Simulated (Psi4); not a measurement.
# NH3 (ammonia): a chain of runs

We compute a geometry optimisation (PBE0/6-31G*), then the harmonic vibrations, then the energy (SCS-MP2/aug-cc-pVDZ), then the excited states (TD-PBE0/6-31G*) of NH3 (ammonia). 

Program for the calculation: Psi4 1.11.

**The experiment to reproduce.**

NIST CCCBDB quotes, for the gas: dipole moment 1.47 D.

The results are compared with them further down.

### Step 1. The system as given

The species is NH3 (4 atoms), meant as a singlet with charge 0. SMILES: `N`. The coordinates come from a PBE0-D4/def2-TZVP relaxation. The run starts from this shape.

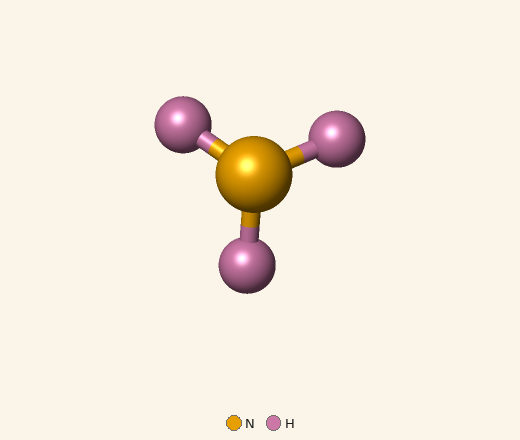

The structure, seen from a chosen angle (nitrogen amber, hydrogen pink).

### Step 2. A structure relaxation at PBE0/6-31G(d) (density fitting, Cartesian functions) (run 1)

h3n.xyz

```xyz
4
H3N
N     -0.069910     0.249470     0.110930
H      0.490470    -0.301820     0.749180
H     -0.887480    -0.301940    -0.118910
H      0.466920     0.354280    -0.741200
```

calc.py

```python
import psi4

psi4.set_memory(1600000000)
psi4.set_num_threads(1)
psi4.core.set_output_file('run.log', False)

with open('h3n.xyz') as f:
    atoms = ''.join(f.readlines()[2:])
molecule = psi4.geometry('0 1\n' + atoms + '')

psi4.set_options({
    'basis': '6-31G*',
    'geom_maxiter': 60,
})

e, wfn = psi4.optimize("pbe0", return_wfn=True)
print(f'total energy {e:.8f} hartree = {e * 27.211386:.5f} eV')
molecule.save_xyz_file('final.xyz', False)
```

On the command line:

```console
$ python calc.py
```

run.log:

```text
[...]
  Running in c1 symmetry.
[...]
  Nuclear repulsion =   11.949539011427511
[...]
  Multiplicity = 1
[...]
  Nalpha       = 5
  Nbeta        = 5
[...]
    Number of basis functions: 21
[...]
   @DF-RKS iter   1:   -56.30430546695195   -1.75282e-01   3.04575e-02 DIIS/ADIIS
[...]
   @DF-RKS iter   5:   -56.47728566758377   -1.63425e-12   9.72637e-09 DIIS
[...]
    Orbital Energies [Eh]
    ---------------------
    Doubly Occupied:
       1A    -14.366018     2A     -0.868559     3A     -0.464898
       4A     -0.464897     5A     -0.263950
[...]
  @DF-RKS Final Energy:   -56.47728566758377
   => Energetics <=
    Nuclear Repulsion Energy =             11.9088962631054383
    One-Electron Energy =                 -99.6032093091710635
    Two-Electron Energy =                  37.2604789511535444
    DFT Exchange-Correlation Energy =      -6.0434515726716844
    Empirical Dispersion Energy =           0.0000000000000000
    VV10 Nonlocal Energy =                  0.0000000000000000
    Total Energy =                        -56.4772856675837716
[...]
 Multipole Moments:
 ------------------------------------------------------------------------------------
     Multipole            Electronic (a.u.)      Nuclear  (a.u.)        Total (a.u.)
 ------------------------------------------------------------------------------------
 L = 1.  Multiply by 2.5417464519 to convert [e a0] to [Debye]
 Dipole X            :         -0.0362501            0.2260647            0.1898146
 Dipole Y            :          0.1293706           -0.8067664           -0.6773958
 Dipole Z            :          0.0575257           -0.3587313           -0.3012056
 Magnitude           :                                                    0.7652578
[...]
  -Total Gradient:
     Atom            X                  Y                   Z
    ------   -----------------  -----------------  -----------------
       1       -0.000004466613     0.000015463196     0.000008109352
       2        0.000006777531    -0.000007760027     0.000006871166
       3       -0.000008827176    -0.000008085226    -0.000003705383
       4        0.000006789342    -0.000000985184    -0.000011679316
[...]
    Final optimized geometry and variables:
    Molecular point group: c1
    Full point group: C1
    Geometry (in Angstrom), charge = 0, multiplicity = 1:
    N           -0.017351643725     0.061923516238     0.027534495074
    H            0.546000473610    -0.504745796176     0.656072747973
    H           -0.827447205592    -0.504865109446    -0.209185829736
    H            0.522536547579     0.149223881328    -0.829460837193
[...]
```

On the terminal:

```text
Some dependencies such as QCElemental have not yet finished migration to pydantic v2. If issues are encountered please downgrade pydantic or upgrade QCElemental as appropriate
Optimizer: Optimization complete!
total energy -56.47728567 hartree = -1536.82522 eV
```

Run time: 14 s. Hardware: 1 thread of Intel Xeon Platinum 8259CL at 2.50GHz (Skylake/Cascade Lake), shared host; peak memory 0.28 GiB.

Step by step:

| step | energy from the first frame kept (eV) | largest force (eV/Å) |
| --- | --- | --- |
| 0 | 0.0000 | 0.2975 |
| 1 | -0.0013 | 0.1580 |
| 2 | -0.0022 | 0.0409 |
| 3 | -0.0023 | 0.0148 |
| 4 | -0.0023 | 0.0009 |

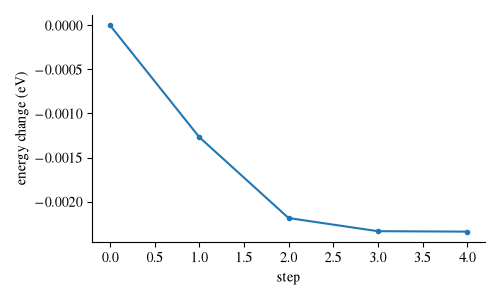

Energy along the run.

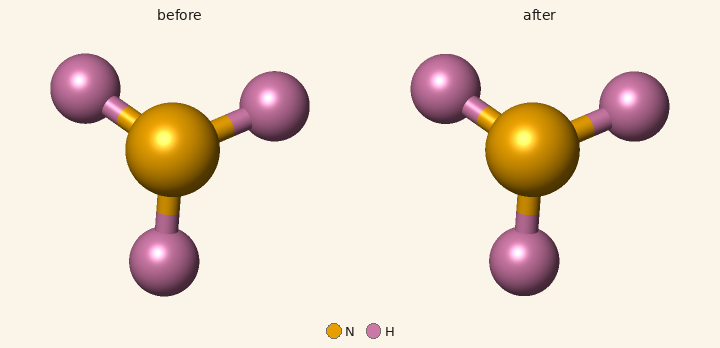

Before and after, at one scale.

After the run. Bond lengths: N1–H2 1.017 Å, N1–H3 1.017 Å, N1–H4 1.017 Å. Angles: H2–N1–H3 105.9°, H2–N1–H4 105.9°, H3–N1–H4 105.9°.

### Step 3. The harmonic vibrations at PBE0/6-31G(d) (density fitting, Cartesian functions) (run 2)

input.dat

```
memory 1.6 GB

molecule geom {
  0 1
  N
  H 1 1.016631
  H 1 1.016633 2 105.94768
  H 1 1.016632 2 105.94781 3 -112.26261
}

set basis 6-31G*
set t 600.0
set rotational_symmetry_number 3

energy_value, wavefunction = freq("pbe0", return_wfn=True)
print_variables()
```

On the command line:

```console
$ psi4 -i input.dat -o output.dat -n 1
```

output.dat:

```text
[...]
  Running in c1 symmetry.
[...]
  Nuclear repulsion =   11.908897199349466
[...]
  Multiplicity = 1
[...]
  Nalpha       = 5
  Nbeta        = 5
[...]
    Number of basis functions: 21
[...]
   @DF-RKS iter   1:   -56.30498686764903   -1.78730e-01   3.03568e-02 DIIS/ADIIS
[...]
   @DF-RKS iter   8:   -56.47728647385323   -1.00187e-12   5.46246e-09 DIIS
[...]
    Orbital Energies [Eh]
    ---------------------
    Doubly Occupied:
       1A    -14.366019     2A     -0.868560     3A     -0.465045
       4A     -0.464750     5A     -0.263950
[...]
  @DF-RKS Final Energy:   -56.47728647385323
   => Energetics <=
    Nuclear Repulsion Energy =             11.9088872415069478
    One-Electron Energy =                 -99.6031893871969771
    Two-Electron Energy =                  37.2604676213362822
    DFT Exchange-Correlation Energy =      -6.0434519494994783
    Empirical Dispersion Energy =           0.0000000000000000
    VV10 Nonlocal Energy =                  0.0000000000000000
    Total Energy =                        -56.4772864738532263
[...]
 Multipole Moments:
 ------------------------------------------------------------------------------------
     Multipole            Electronic (a.u.)      Nuclear  (a.u.)        Total (a.u.)
 ------------------------------------------------------------------------------------
 L = 1.  Multiply by 2.5417464519 to convert [e a0] to [Debye]
 Dipole X            :          0.1118074           -0.6976309           -0.5858234
 Dipole Y            :         -0.0751830            0.4682366            0.3930536
 Dipole Z            :         -0.0566332            0.3531732            0.2965400
 Magnitude           :                                                    0.7652557
[...]
  -Total Gradient:
     Atom            X                  Y                   Z
    ------   -----------------  -----------------  -----------------
       1        0.000255582726     0.000341578376    -0.000005107256
       2        0.000151426415     0.000228237310     0.000010981248
       3       -0.000001824241    -0.000408269433     0.000288654634
       4       -0.000402994514    -0.000163016271    -0.000295375569
[...]
  ==> Harmonic Vibrational Analysis <==
[...]
  Freq [cm^-1]                1130.7297           1731.9288           1731.9643
[...]
  IR activ [km/mol]            173.3079            18.3143             18.3147
[...]
  Freq [cm^-1]                3487.3561           3629.4002           3629.4267
[...]
  IR activ [km/mol]             0.1574              0.0528              0.0527
[...]
  Total E_0, Enthalpy at 0 [K]                                                          -56.44233704 [Eh]
[...]
  Total H, Enthalpy at  600.00 [K]                                                      -56.43410885 [Eh]
[...]
  Total G, Gibbs energy at  600.00 [K]                                                  -56.48412732 [Eh]
[...]
```

Run time: 55 s. Hardware: 1 thread of Intel Xeon Platinum 8259CL at 2.50GHz (Skylake/Cascade Lake), shared host; peak memory 0.28 GiB.

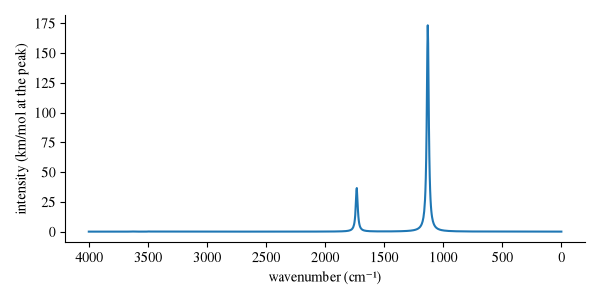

Harmonic infrared spectrum, unscaled, lines broadened by 10 cm⁻¹.

### Step 4. A single-point energy at SCS-MP2/aug-cc-pVDZ (density fitting) (run 3)

input.dat

```
memory 1.6 GB

molecule m {
  0 1
  N
  H 1 R2
  H 1 R3 2 A3
  H 1 R4 2 A4 3 D4

  R2 = 1.016631
  R3 = 1.016633
  A3 = 105.94768
  R4 = 1.016632
  A4 = 105.94781
  D4 = -112.26261
  units angstrom
}

set globals {
  basis       aug-cc-pVDZ
  freeze_core true
}

energy('scs-mp2')
```

On the command line:

```console
$ psi4 -n 1 input.dat output.dat
```

output.dat:

```text
[...]
  Running in c1 symmetry.
[...]
  Nuclear repulsion =   11.908897199349466
[...]
  Multiplicity = 1
[...]
  Nalpha       = 5
  Nbeta        = 5
[...]
    Number of basis functions: 50
[...]
   @RHF iter   1:   -56.10795710058483   -4.75800e-01   9.03536e-03 DIIS/ADIIS
[...]
   @RHF iter  10:   -56.20511324194076   -2.60769e-12   4.67049e-09 DIIS
[...]
    Orbital Energies [Eh]
    ---------------------
    Doubly Occupied:
       1A    -15.553677     2A     -1.143195     3A     -0.625745
       4A     -0.625744     5A     -0.430985
[...]
  @RHF Final Energy:   -56.20511324194076
   => Energetics <=
    Nuclear Repulsion Energy =             11.9088971993494663
    One-Electron Energy =                 -99.4693317873867784
    Two-Electron Energy =                  31.3553213460965523
    Total Energy =                        -56.2051132419407580
[...]
 Multipole Moments:
 ------------------------------------------------------------------------------------
     Multipole            Electronic (a.u.)      Nuclear  (a.u.)        Total (a.u.)
 ------------------------------------------------------------------------------------
 L = 1.  Multiply by 2.5417464519 to convert [e a0] to [Debye]
 Dipole X            :          0.1978328           -0.6976309           -0.4997981
 Dipole Y            :         -0.1327825            0.4682366            0.3354541
 Dipole Z            :         -0.1001511            0.3531732            0.2530221
 Magnitude           :                                                    0.6529531
[...]
	SCS-MP2 Total Energy (a.u.)        :   -56.40476760905983
	SOS-MP2 Total Energy (a.u.)        :   -56.38937404002154
	SCSN-MP2 Total Energy (a.u.)       :   -56.28639128646298
[...]
	SOS-PI-MP2 Total Energy (a.u.)     :   -56.42008417303500
[...]
	MP2 Total Energy (a.u.)            :   -56.40484461412297
[...]
```

Wall time 3.6 s (1 thread of Intel Xeon Platinum 8259CL at 2.50GHz (Skylake/Cascade Lake), shared host); peak memory 0.21 GiB.

### Step 5. The vertical excitations at TD-PBE0/6-31G(d) (density fitting, Cartesian functions, save jk yes) (run 4)

calc.dat

```
memory 1600 mb

molecule {
  0 1
  N     -0.13362064     0.47682892     0.21202727
  H      0.93096035    -0.59402029     1.39979195
  H     -1.66448022    -0.59424706    -0.23530870
  H      0.88661981     0.64180201    -1.40745857
  units bohr
  symmetry c1
}

set globals {
  basis 6-31G*
  save_jk true
}

from psi4.driver.procrouting.response.scf_response import tdscf_excitations
energy_value, wavefunction = energy("pbe0", return_wfn=True)
states = tdscf_excitations(wavefunction, states=6, tda=False)
print_variables()
```

On the command line:

```console
$ psi4 calc.dat calc.out -n 1
```

calc.out:

```text
[...]
  Running in c1 symmetry.
[...]
  Nuclear repulsion =   11.908897570213602
[...]
  Multiplicity = 1
[...]
  Nalpha       = 5
  Nbeta        = 5
[...]
    Number of basis functions: 21
[...]
   @DF-RKS iter   1:   -56.30498671079869   -1.78730e-01   3.03568e-02 ADIIS/DIIS
[...]
   @DF-RKS iter   7:   -56.47728581539813   -3.64679e-10   4.12852e-08 DIIS
[...]
    Orbital Energies [Eh]
    ---------------------
    Doubly Occupied:
       1A    -14.366018     2A     -0.868559     3A     -0.464898
       4A     -0.464897     5A     -0.263950
[...]
  @DF-RKS Final Energy:   -56.47728581539813
   => Energetics <=
    Nuclear Repulsion Energy =             11.9088975702136022
    One-Electron Energy =                 -99.6032106733813833
    Two-Electron Energy =                  37.2604789524382269
    DFT Exchange-Correlation Energy =      -6.0434516646685728
    Empirical Dispersion Energy =           0.0000000000000000
    VV10 Nonlocal Energy =                  0.0000000000000000
    Total Energy =                        -56.4772858153981332
[...]
 Multipole Moments:
 ------------------------------------------------------------------------------------
     Multipole            Electronic (a.u.)      Nuclear  (a.u.)        Total (a.u.)
 ------------------------------------------------------------------------------------
 L = 1.  Multiply by 2.5417464519 to convert [e a0] to [Debye]
 Dipole X            :         -0.0362497            0.2260642            0.1898145
 Dipole Y            :          0.1293705           -0.8067668           -0.6773962
 Dipole Z            :          0.0575252           -0.3587310           -0.3012058
 Magnitude           :                                                    0.7652582
[...]
**********                               WARNING                                **********
**********       The names of excited state variables changed between 1.5       **********
[...]
**********                               WARNING                                **********
**********  Length-gauge rotatory strengths are **NOT** gauge-origin invariant  **********
[...]
                                    Excitation Energy         Total Energy        Oscillator Strength             Rotatory Strength
[...]
Excited State    1 (1 A):   0.28964 au   157.31 nm f = 0.0386
[...]
Excited State    3 (1 A):   0.37425 au   121.75 nm f = 0.0422
[...]
Excited State    4 (1 A):   0.49574 au   91.91 nm f = 0.2395
[...]
Excited State    5 (1 A):   0.49574 au   91.91 nm f = 0.2395
[...]
Excited State    6 (1 A):   0.56377 au   80.82 nm f = 0.0000
[...]
**********                               WARNING                                **********
**********       The names of excited state variables changed between 1.5       **********
[...]
```

Wall time 11 s (1 thread of Intel Xeon Platinum 8259CL at 2.50GHz (Skylake/Cascade Lake), shared host); peak memory 0.26 GiB.

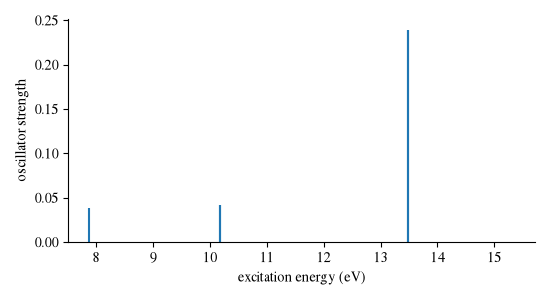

Vertical excitations as sticks.

The roots found:

| excited state | energy (eV) | strength | label |
| --- | --- | --- | --- |
| 1 | 7.881 | 0.0386 | A 1 |
| 2 | 10.184 | 0.0422 | A 1 |
| 3 | 10.184 | 0.0422 | A 1 |
| 4 | 13.490 | 0.2394 | A 1 |
| 5 | 13.490 | 0.2394 | A 1 |
| 6 | 15.341 | 0.0000 | A 1 |

### Step 6. Outcome

```
                                                                  quantity             value
                               run 1, PBE0/6-31G*: total energy at the end      -56.47729 Eh
                                         run 1, PBE0/6-31G*: dipole moment            1.95 D
                                           run 1, PBE0/6-31G*: HOMO energy          -7.18 eV
                                           run 1, PBE0/6-31G*: LUMO energy           2.61 eV
                                         run 1, PBE0/6-31G*: HOMO–LUMO gap           9.80 eV
                            run 2, PBE0/6-31G*: lowest harmonic wavenumber         1131 cm⁻¹
                           run 2, PBE0/6-31G*: highest harmonic wavenumber         3629 cm⁻¹
                                     run 2, PBE0/6-31G*: zero-point energy       91.8 kJ/mol
run 2, PBE0/6-31G*: ideal-gas entropy at 600 K (symmetry number 3 as used)  52.3 cal/(mol K)
                                  run 3, SCS-MP2/aug-cc-pVDZ: total energy      -56.40477 Eh
           run 3, SCS-MP2/aug-cc-pVDZ: HOMO energy (Hartree–Fock orbitals)         -11.73 eV
           run 3, SCS-MP2/aug-cc-pVDZ: LUMO energy (Hartree–Fock orbitals)           0.97 eV
         run 3, SCS-MP2/aug-cc-pVDZ: HOMO–LUMO gap (Hartree–Fock orbitals)          12.70 eV
    run 3, SCS-MP2/aug-cc-pVDZ: correlation energy (1 core orbital frozen)        -199.7 mEh
                  run 4, TD-PBE0/6-31G*: ground-state or mean-field energy      -56.47729 Eh
             run 4, TD-PBE0/6-31G*: dipole moment (PBE0 Kohn–Sham density)            1.95 D
              run 4, TD-PBE0/6-31G*: HOMO energy (PBE0 Kohn–Sham orbitals)          -7.18 eV
              run 4, TD-PBE0/6-31G*: LUMO energy (PBE0 Kohn–Sham orbitals)           2.61 eV
            run 4, TD-PBE0/6-31G*: HOMO–LUMO gap (PBE0 Kohn–Sham orbitals)           9.80 eV
                           run 4, TD-PBE0/6-31G*: lowest excitation energy           7.88 eV
```

In words: The optimisation (run 1, PBE0/6-31G*) took 5 steps and changed the energy by -0.002 eV. All 6 modes (run 2, PBE0/6-31G*) are real, so the shape is a minimum at this level. At PBE0/6-31G*: Experiment gives 1.47 D for the dipole moment (NIST CCCBDB), so the computed value is 0.48 D (32 %) too high. The brightest of the 6 transitions from the ground state lies at 13.49 eV (92 nm, f = 0.479, degenerate roots summed); the lowest, at 7.88 eV, has f = 0.039. The basis has no diffuse functions, so Rydberg states are missing or pushed up, and the true lowest state may lie lower. Roots above 7.2 eV lie over the negative of the HOMO energy, where those of Rydberg kind are poorly described; valence roots are less touched.
